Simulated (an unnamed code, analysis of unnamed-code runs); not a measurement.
# Where C_P puts its levels in the gap of BP (F-43m)

Aim: at which Fermi levels does C_P in BP (F-43m) change its charge? The model is a cell of 64 host atoms with 1 P taken out and 1 C put in.

Program: the unnamed code. Level of theory: place-levels on r2SCAN runs: charge-transition levels and formation energies with image-charge correction and potential alignment at the atomic sites. Results are calculated unless marked as measured.

## (1) The starting structure

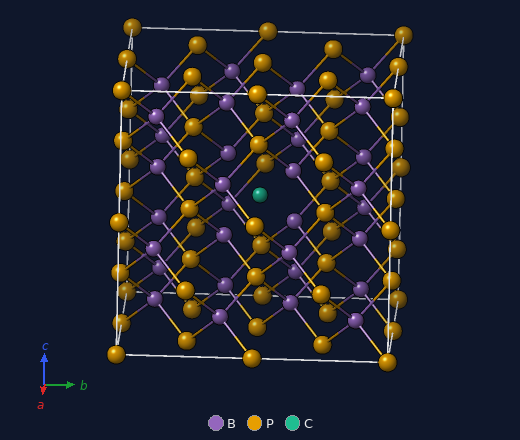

Start, viewed slightly off an axis; boron purple, phosphorus orange, carbon teal. Bonds to atoms that aren't drawn are left out. Some periodic images of atoms are drawn too.

The cell holds 64 atoms: 32 B, 31 P and 1 C. Its edges and angles: a = 9.073 Å, b = 9.073 Å, c = 9.073 Å, α = 90.0°, β = 90.0°, γ = 90.0°. It derives from BP (space group F-43m). Nearest the centre at fractional (0.375, 0.375, 0.375): C8 at 0.00 Å, B12 at 1.96 Å, B19 at 1.96 Å, B34 at 1.96 Å, B57 at 1.96 Å, P7 at 3.21 Å, P6 at 3.21 Å, P5 at 3.21 Å.

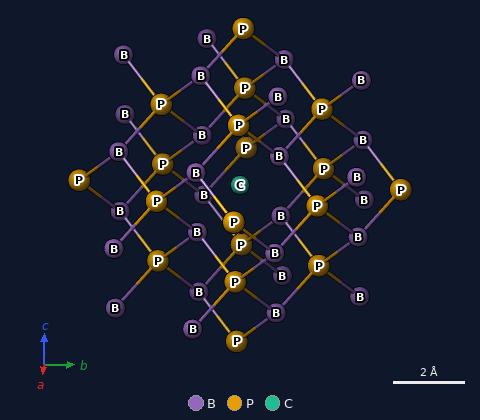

The atoms within 5 Å of the centre.

As a file:

```xyz
64
Lattice="9.0728 0.0000 0.0000 0.0000 0.0000 -9.0728 0.0000 9.0728 0.0000" Properties=species:S:1:pos:R:3 pbc="T T T"
B     0.0000    0.0000    0.0000
B     0.0000    2.2682   -2.2682
B     2.2682    2.2682    0.0000
B     2.2682    0.0000   -2.2682
P     1.1341    3.4023   -1.1341
P     1.1341    1.1341   -3.4023
P     3.4023    1.1341   -1.1341
C     3.4023    3.4023   -3.4023
B     0.0000    4.5364    0.0000
B     0.0000    6.8046   -2.2682
B     2.2682    6.8046    0.0000
B     2.2682    4.5364   -2.2682
P     1.1341    7.9387   -1.1341
P     1.1341    5.6705   -3.4023
P     3.4023    5.6705   -1.1341
P     3.4023    7.9387   -3.4023
B     0.0000    0.0000   -4.5364
B     0.0000    2.2682   -6.8046
B     2.2682    2.2682   -4.5364
B     2.2682    0.0000   -6.8046
P     1.1341    3.4023   -5.6705
P     1.1341    1.1341   -7.9387
P     3.4023    1.1341   -5.6705
P     3.4023    3.4023   -7.9387
B     0.0000    4.5364   -4.5364
B     0.0000    6.8046   -6.8046
B     2.2682    6.8046   -4.5364
B     2.2682    4.5364   -6.8046
P     1.1341    7.9387   -5.6705
P     1.1341    5.6705   -7.9387
P     3.4023    5.6705   -5.6705
P     3.4023    7.9387   -7.9387
B     4.5364    0.0000    0.0000
B     4.5364    2.2682   -2.2682
B     6.8046    2.2682    0.0000
B     6.8046    0.0000   -2.2682
P     5.6705    3.4023   -1.1341
P     5.6705    1.1341   -3.4023
P     7.9387    1.1341   -1.1341
P     7.9387    3.4023   -3.4023
B     4.5364    4.5364    0.0000
B     4.5364    6.8046   -2.2682
B     6.8046    6.8046    0.0000
B     6.8046    4.5364   -2.2682
P     5.6705    7.9387   -1.1341
P     5.6705    5.6705   -3.4023
P     7.9387    5.6705   -1.1341
P     7.9387    7.9387   -3.4023
B     4.5364    0.0000   -4.5364
B     4.5364    2.2682   -6.8046
B     6.8046    2.2682   -4.5364
B     6.8046    0.0000   -6.8046
P     5.6705    3.4023   -5.6705
P     5.6705    1.1341   -7.9387
P     7.9387    1.1341   -5.6705
P     7.9387    3.4023   -7.9387
B     4.5364    4.5364   -4.5364
B     4.5364    6.8046   -6.8046
B     6.8046    6.8046   -4.5364
B     6.8046    4.5364   -6.8046
P     5.6705    7.9387   -5.6705
P     5.6705    5.6705   -7.9387
P     7.9387    5.6705   -5.6705
P     7.9387    7.9387   -7.9387
```

Screening for the image-charge correction: ε∞ = 9.30, ε0 = 9.45, computed on the host (DFPT, PBEsol, on the LDA cell), and a cell off the functional's own equilibrium shifts the ionic part.

The cell's shortest repeat is 9.1 Å.

## (2) What was run first

Levels follow from differences of total energies between charge states, each relaxed by itself.

Random displacements of about 0.05 Å break the site symmetry at the start, so that the relaxation can reach a distorted minimum if there is one. Forces are taken at the zone centre alone. The cell holds 1 electron more than the neutral one, with a uniform background that keeps it neutral on the whole.

The sampling was tested on the host first: at the k-points planned (1x1x1 Gamma-centred) its energy lies 0.108 eV an atom from the dense-mesh value, so the final energies take a denser sampling.

One state's input; the others differ in charge, spin, start and seed, and in occupations where the table says so.

qm1.relax_smeared/input.yaml

```yaml
crystal:
  lattice:
    - [4.53640391, 0.0, 0.0]
    - [0.0, 0.0, -4.53640391]
    - [0.0, 4.53640391, 0.0]
  atoms:
    - { symbol: B, position: [0.0, 0.0, 0.0] }
    - { symbol: B, position: [0.0, 0.5, 0.5] }
    - { symbol: B, position: [0.5, 0.0, 0.5] }
    - { symbol: B, position: [0.5, 0.5, 0.0] }
    - { symbol: P, position: [0.25, 0.25, 0.75] }
    - { symbol: P, position: [0.25, 0.75, 0.25] }
    - { symbol: P, position: [0.75, 0.25, 0.25] }
    - { symbol: P, position: [0.75, 0.75, 0.75] }
  supercell: [2, 2, 2]
  defects: [{ substitution: { at: 7, symbol: C } }]
total_charge: -1
basis:
  ecutwfc: 500
  xc_grid: 2
hamiltonian:
  xc: r2scan
kpoints:
  mp_grid: { grid: [1, 1, 1] }
scf:
  occupations: { method: fermi_dirac, width: 0.01 }
  max_iter: 60
output:
  forces: true
  charged_corrections: { epsilon: 9.3, static_epsilon: 9.45 }
relax:
  f_tol: 0.01
  max_steps: 80
  random_displacement: { amplitude: 0.05, seed: 9035 }
checkpoint:
  write: "../qm1.relax_smeared.run"
  compress: false
  write_wavefunctions: true
  write_every: 100000
```

The run is started by

```bash
dft run input.yaml --threads 4 --pin off --max-ram 7536MiB --backend cpu --events-out ev --progress --plain --runs-dir out
```

The relaxed structure is kept and the sampling changed to a 2×2×2 shifted mesh.

The run of this state that the levels use, under r2SCAN:

qm1.point/input.yaml

```yaml
crystal:
  checkpoint: "../qm1.relax_smeared.run"
  host: checkpoint
total_charge: -1
basis:
  ecutwfc: 500
  xc_grid: 2
hamiltonian:
  xc: r2scan
kpoints:
  mp_grid: { grid: [2, 2, 2], shift: [0.5, 0.5, 0.5] }
scf:
  occupations: { method: fermi_dirac, width: 0.01 }
  max_iter: 60
output:
  forces: true
  eigenvalues: true
  charged_corrections:
    epsilon: 9.3
    static_epsilon: 9.45
    defect_position: [0.375, 0.375, 0.375]
  eigenstates: { localisation: true }
  populations: true
  band_densities: [{ bands: [v1, v1] }, { bands: [c1, c1] }]
  write_density: true
  write_potential: true
  volumetric_format: npy
  elf: true
checkpoint:
  read: "../qm1.relax_smeared.run"
  write: "../qm1.point.run"
  compress: false
  write_wavefunctions: false
  write_every: 100000
```

Relaxations under r2SCAN at the zone centre alone; times on 4 threads of Arm Neoverse V2, shared host:

```
charge  moment (μB)  occupations    outcome  steps  largest displacement against the far atoms (Å)     time
     0            1  fermi-dirac  converged      8                                            0.25  1.9 min
    −1            0  fermi-dirac  converged      5                                            0.24     34 s
```

Single points under r2SCAN at a 2×2×2 shifted mesh; times on 4 threads of Arm Neoverse V2, shared host:

```
charge  moment (μB)  occupations    outcome  time
     0            1  fermi-dirac  converged  89 s
    −1            0  fermi-dirac  converged  17 s
```

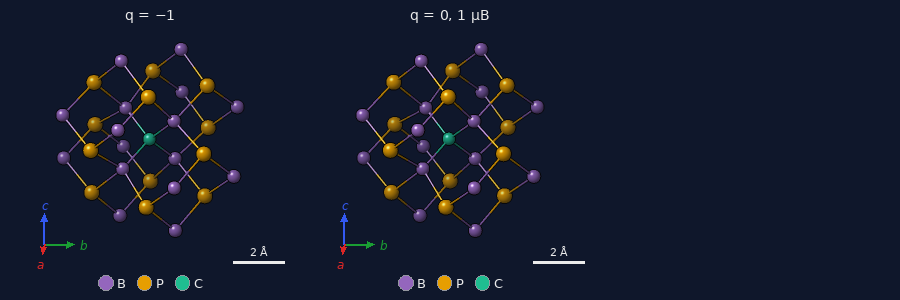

The structures near the centre after relaxation with r2SCAN, by charge.

Distances (Å) from C8 to the nearest atoms after relaxation with r2SCAN:

```
charge  moment (μB)      1.      2.      3.      4.      5.      6.
    −1            0  B 1.72  B 1.72  B 1.72  B 1.72  P 3.16  P 3.16
     0            1  B 1.71  B 1.71  B 1.71  B 1.76  P 3.15  P 3.15
```

## (3) place-levels, r2SCAN

A charged cell interacts with its images and the background, and its potential has another zero than the host's. place-levels removes the first by a point-charge model, screened by the static dielectric constant since the ions have relaxed around the charge, and the second by comparing potentials at atoms far from the defect.

The host is a run of the defect-free crystal in the same cutoffs, grids and k-points, so that basis and sampling errors cancel in part in the differences. The host is run in a cell of 8 atoms on a matching mesh. Its band edges are searched through the zone by a band path, so the gap is smaller than, or equal to, that on the mesh. Chemical potentials are energies per atom of P (black phosphorus) and C (diamond), run with the same functional and cutoff. Carbon is taken as diamond, which semilocal functionals can put about 0.1 eV an atom over graphite.

levels.point.yaml

```yaml
host:
  run: host.point.run
states: [q0_M1.point.run, qm1.point.run]
geometry_from:
  q0_M1.point.run: q0_M1.relax_smeared.run
  qm1.point.run: qm1.relax_smeared.run
chemical_potentials:
  P:
    energy: -759.163824
    dataset: <sha256 of the dataset>
  C:
    energy: -251.555749
    dataset: <sha256 of the dataset>
epsilon: 9.3
static_epsilon: 9.45
vertical:
  - { from: qm1.point.run, to: qm1.point_neutral.run }
```

The run is started by

```bash
dft place-levels levels.point.yaml -- --threads 4 --pin off --max-ram 7536MiB
```

Numbers of over 12 decimals in the logs are rounded to 6 here.

Log:

```text
[... repeated set-up lines and file paths are left out, and long positions are rounded to six places ...]
(0/-1) 0.077 eV beneath the valence edge (-0.134 eV without the band-filling correction), in the valence band
formation energy of charge 0: +2.745 eV with the Fermi level at the valence edge
formation energy of charge -1: +2.669 eV with the Fermi level at the valence edge
vertical -1 to 0: no energy, since no alignment is typed
  the change from vertical[0].from (qm1.point.run) to vertical[0].to (qm1.point_neutral.run): by its potential at epsilon 9.3 it stands at 0.375 0.375 0.375, with an rms radius of about 6.1 Å (3.5 3.5 3.5 Å across the planes of the cell's vectors); [...]
  edges by r2scan, gap 1.410 eV; the host is sampled to repeats of 25.66 Å
  the defect's cells are sampled to repeats of 25.66 Å, like sampling
  charge 0: +0.000 eV for its dipole among its images, +0.000 omitted
  states[0] (q0_M1.point.run): levels filled in part (TS 0.006 eV): its energy is of no whole electron's
  charge -1: -28814.4510 eV with its correction of +0.385 eV, at epsilon 9.45, aligned at sites: -0.1463 eV, mean over 35 atomic sites at or beyond 4.54 Å from the defect at [0.3750, 0.3750, 0.3750], with +0.000000 for the charge's moments and without [...]
  of states[0] (q0_M1.point.run): a band-filling correction moves a carrier to the host's band edge, which changes its energy by -0.058 eV; [...]
  of states[1] (qm1.point.run): how wide its charge is, is not read beside other atoms or cores, and a band state would take no correction. [...]
  of vertical[0].from (qm1.point.run): it parts from the run at its places by a charge that spreads by about 3.5 Å along one vector (1.6 Å or more is wide), by its potential at epsilon 9.3, taken for that of held ions (one typed too small widens it), where [...]
  vertical[0].to (qm1.point_neutral.run): levels filled in part (TS 0.014 eV): its energy is of no whole electron's
  of vertical[0].to (qm1.point_neutral.run): stability_check_not_made
```

The job ended after 0.18 s (4 threads of Arm Neoverse V2, shared host).

Levels between the charges placed, in eV above the valence top:

```
        gap (eV)  (0/−1)
r2SCAN      1.41   -0.08
```

Corrections by state:

```
charge  moment (μB)  image terms and alignment (eV)  band filling (eV)  ε used  over the lowest of its charge, as the program ranks them, band filling apart (eV)
     0          1.0                           0.000             -0.058       -                                                                              0.000
    −1          0.0                           0.385                  -    9.45                                                                              0.000
```

The charged structures listed were also run neutral, and place-levels reads from each pair, by the potential or the spins, how wide the charge is by which they differ; that can be the carrier of either run.

```
charge  rms radius (Å)  spread where it is widest against the cell (Å)  wide from (Å)  reading
    −1             6.1                                            3.53           1.57     wide
```

The neutral runs of these pairs need not share the spin of the lowest neutral state, and very wide values only mean spread over the cell.

From the program's caveats on the states, each cut to its opening words:

- charge 0 (1 μB): a band-filling correction moves a carrier to the host's band edge, which changes its energy by -0.058 eV
- charge 0 (1 μB): its sublattices stand up to 0.0063 Å off the host's, which by the two runs' forces adds about +0.03 eV to its energy against the host's, and moves the band [...]
- charge 0 (1 μB): its moments are held at its close (magnetization.spin_locking), by a field of 0.052 eV a Bohr magneton, and its energy and levels are of the state that this [...]
- charge 0 (1 μB): flagged: stability check not made
- charge −1: how wide its charge is, is not read beside other atoms or cores, and a band state would take no correction

Chemical potentials of the elements' reference phases, run alike. Formation energy by charge state (elemental references; gap 1.41 eV):

```
charge  at valence top (eV)  at conduction bottom (eV)  correction included (eV)
     0                 2.75                       2.75                     -0.06
    −1                 2.67                       1.26                      0.38
```

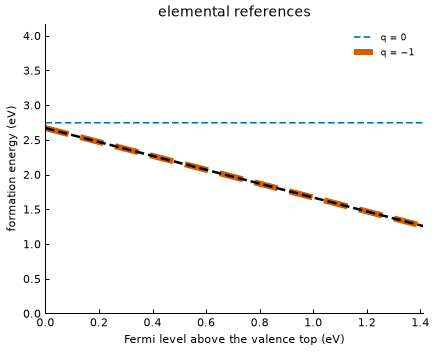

Formation energy against Fermi level; the thick line follows the lowest charge state.

## (4) Results

| Property | Result |
| --- | --- |
| gap of the host | 1.41 eV (r2SCAN) |
| level (0/minus 1) | 0.08 eV below the valence top (-0.13 eV above the valence top without the band-filling term) |
| lowest of the charges placed, just above the valence top (0.02 eV) | −1 |
| lowest of the charges placed, just below the conduction bottom (0.02 eV) | −1 |
| lowest formation energy at mid-gap of the charges run, elemental references | 1.96 eV |

What this shows: Of the charges placed (−1 and 0), −1 is the lowest from 0.02 eV above the valence top to 0.02 eV below the conduction bottom, a gap of 1.41 eV. Charges above 0 and below −1 were not placed, so these runs say nothing of levels that involve them. States placed: 0 at 1 μB; −1 at 0 μB. Other spin states or structures, where not listed, weren't placed. The program finds carriers beyond a band edge of the host and adds a band-filling term at charge 0 (-0.06 eV); steps to such a charge show no bound level, and a defect level inside a band would be read the same way. C is taken at its element; compounds, which aren't counted here, bound the chemical potentials and would shift these formation energies. Limits: r2SCAN makes the gap too small and tends to spread out bound carriers; force components of up to 0.15 eV/Å remain in a run at the final settings.

[Logs are printed without paths, hosts, clocks, repeated set-up lines and the standing remarks that a program may print on its own settings, such as how far it seeks lower states.]

[Hosts, paths, dates, database ids (printed as entryN), source tags and the programs' standing remarks are cut or masked in the printed files.]

[Where a table of states has a column of steps, it counts the stored structures, which are thinned; the runs took as many ionic steps or more.]

[A defect's name tells the site on which it was built; relaxed atoms can leave that site.]

[For some hosts the program warned that the k-mesh of the response run may be too coarse for force constants and the static dielectric constant; such warnings are not shown here.]
